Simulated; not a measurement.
# BaCr₂As₂: which moments are parallel?

BaCr₂As₂ in the tetragonal space group I4/mmm. Collinear spins, PBEsol. Red arrows stand for moments up, blue ones for moments down; the arrows' direction in space is only a way to draw them. Other atoms are drawn small. Thin lines mark a cell that repeats in the calculation.

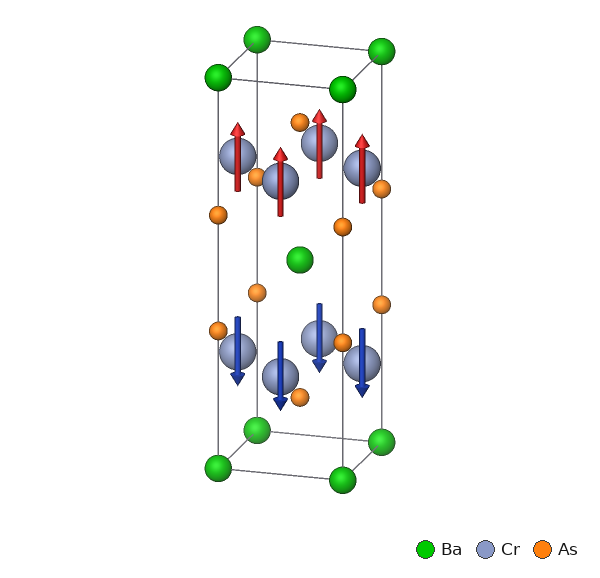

The Cr atoms carry 2.11 μB each, as the program attributes them to the atoms. Counted once each, as many moments point up as down, so the order is antiferromagnetic; the picture shows some atoms more than once. Seen from any one Cr atom, all four Cr at 2.92 Å are parallel; all four Cr at 4.13 Å are parallel; all four Cr at 5.84 Å are parallel; both Cr at 6.50 Å are antiparallel. One run doesn't tell whether another order has a lower energy.

Run time: 59 s on 4 threads of Arm Neoverse V2, shared host (SCF, PBEsol, spin-polarised, BaCr2As2, 10 atoms, k-mesh 7×14×14, cutoff 420 eV).
